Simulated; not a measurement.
**SiH₃ (doublet): inputs that go wrong at scale of all distances = 1.492**

3 inputs are run for SiH₃ (doublet) as typed; the log has to tell whether the result can be used and what must change.

Method: the settings change from run to run; program: unnamed code, Gaussian basis.

7 further runs of the same task are left out: 1 for a mislabelled method, 4 that didn't finish, 2 set aside as unsound or not needed.

## Step 1: The system

The geometry derives from a PBE0/def2-TZVP stationary point (not a proven minimum). All distances are scaled together.

4 atoms, charge 0, spin multiplicity 2.

Atoms are counted from 1 here; the program's logs count them from 0.

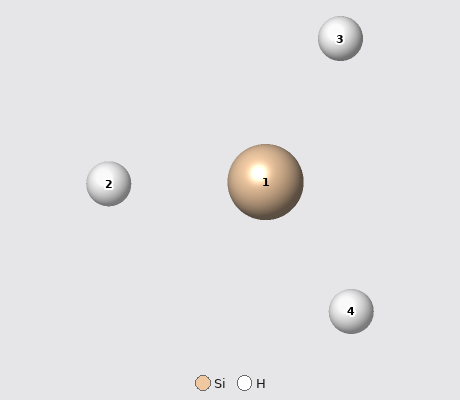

The structure; silicon light orange, hydrogen white; atoms are numbered from 1 in the order of the file.

## Step 2: Attempt 1

in.yaml

```yaml
crystal:
  periodic: [false, false, false]
  atoms:
    - {symbol: Si, position_ang: [0.000134, -0.000093, -0.065256]}
    - {symbol: H, position_ang: [2.111700, 0.021773, 0.610403]}
    - {symbol: H, position_ang: [-1.075819, 1.820267, 0.601319]}
    - {symbol: H, position_ang: [-1.039608, -1.839459, 0.606586]}
basis:
  gaussian: {orbitals: 6-31G, fitting: {mean_field: def2-universal-jkfit}}
magnetization: {spin_polarized: false, initial_magnetization: 1}
correlation: {method: sc_nevpt2, electrons: valence, active_space: {window: {electrons: 3, orbitals: 3}, states: [{multiplicity: 2, weights: [0]}]}}
scf: {omitted_lower_state_checks: [cluster_reference]}
```

Command:

```bash
$ dft run in.yaml --threads 1 --pin off --events-out ev --progress --plain --max-ram 2393MiB
```

Log:

```text
Error: set 0 asks for 1 states and needs as many positive weights; it has [0.0]
```

Run time: 0.03 s. Hardware: 1 thread of Arm Neoverse V2, shared host.

What is wrong: The run was refused. The list of states asked for (weights, spin or count) can't be met. Cure: mend what the message names.

## Step 3: Attempt 2

in.yaml

```yaml
crystal:
  periodic: [false, false, false]
  atoms:
    - {symbol: Si, position_ang: [0.000134, -0.000093, -0.065256]}
    - {symbol: H, position_ang: [2.111700, 0.021773, 0.610403]}
    - {symbol: H, position_ang: [-1.075819, 1.820267, 0.601319]}
    - {symbol: H, position_ang: [-1.039608, -1.839459, 0.606586]}
basis:
  gaussian: {orbitals: 6-31G, point_charges: [{charge: -0.50, position_ang: [5.085, -0.547, -0.880]}]}
magnetization: {spin_polarized: false, initial_magnetization: 1}
correlation: {method: sc_nevpt2, electrons: valence}
accuracy: high
scf: {lower_state_search: full}
```

Same command.

Log:

```text
Error: this correlation method needs an active space: name one as the reference
```

Run time: 0.03 s. Hardware: 1 thread of Arm Neoverse V2, shared host.

**Diagnosis.** The run was refused. This method needs an active space and has none. To mend it, add an active_space block.

## Step 4: Attempt 3

in.yaml

```yaml
crystal:
  periodic: [false, false, false]
  atoms:
    - {symbol: Si, position_ang: [0.000134, -0.000093, -0.065256]}
    - {symbol: H, position_ang: [2.111700, 0.021773, 0.610403]}
    - {symbol: H, position_ang: [-1.075819, 1.820267, 0.601319]}
    - {symbol: H, position_ang: [-1.039608, -1.839459, 0.606586]}
basis:
  gaussian: {orbitals: def2-TZVPP}
magnetization: {spin_polarized: false, initial_magnetization: 1}
correlation: {method: ccsdtq, electrons: all}
```

Launched as before.

Log:

```text
Functional definition: HF
  name "HF"
  cite "Fock, Z. Phys. 61, 126 (1930) doi:10.1007/BF01340294"
  parent pbe
  exchange = exact_x
  correlation = 0
970 factors; integrals over basis functions are off by at most 1.7e-7 eV
mean field evaluation 1: about -7901.4100 eV, gradient 8.7e0 eV
mean field evaluation 2: about -7901.4085 eV, gradient 8.7e0 eV
mean field evaluation 4: about -7902.1036 eV, gradient 1.4e0 eV
mean field evaluation 8: about -7902.1797 eV, gradient 6.7e-2 eV
mean field evaluation 16: about -7902.1085 eV, gradient 1.4e0 eV
mean field evaluation 32: about -7899.6373 eV, gradient 4.5e-1 eV
mean field evaluation 64: about -7899.5601 eV, gradient 3.3e0 eV
mean field -7902.17979112 eV, -290.3997510339 hartree, gradient 5.7e-6 eV, S^2 0.750000; 2 other end points of the search recorded, 0 dependent functions left out
mean field evaluation 96: about -7902.8158 eV, gradient 1.5e-1 eV
mean field evaluation 128: about -7902.8173 eV, gradient 1.1e-2 eV
mean field evaluation 160: about -7902.0801 eV, gradient 6.0e0 eV
determinant -7902.17979112 eV, -290.3997510339 hartree, with singles and doubles -7911.17741177 eV, -290.7304074939 hartree
determinant -7899.64112902 eV, -290.3064569225 hartree, with singles and doubles -7909.34732703 eV, -290.6631531201 hartree
determinant -7899.12748924 eV, -290.2875810085 hartree, with singles and doubles -7908.86756647 eV, -290.6455222449 hartree
unrestricted determinant -7902.81734431 eV, -290.4231806815 hartree, S^2 1.3520
reference -7902.17979112 eV, -290.3997510339 hartree; 9, 8 occupied and 75, 76 virtual orbitals, 970 factors
Error: with its amplitudes the run needs 296.26 GiB of memory by its plan, which may be too low or too high, and 2.33 GiB are given
refused for memory
```

It took 9.5 s on 1 thread of Arm Neoverse V2, shared host.

**Diagnosis.** The run was refused for memory. The method is too large for the memory allowed. To mend it, freeze cores, shrink the basis or take a lower level.

## Step 5: Summary

```
attempt                      level          ended                                                               cause    time
      1          NEVPT2(3,3)/6-31G        refused  the list of states asked for (weights, spin or count) can't be met  0.03 s
      2          'sc_nevpt2'/6-31G        refused                      this method needs an active space and has none  0.03 s
      3  CCSDTQ on ROHF/def2-TZVPP  out of memory                      the method is too large for the memory allowed   9.5 s
```

2 refused, 1 out of memory.
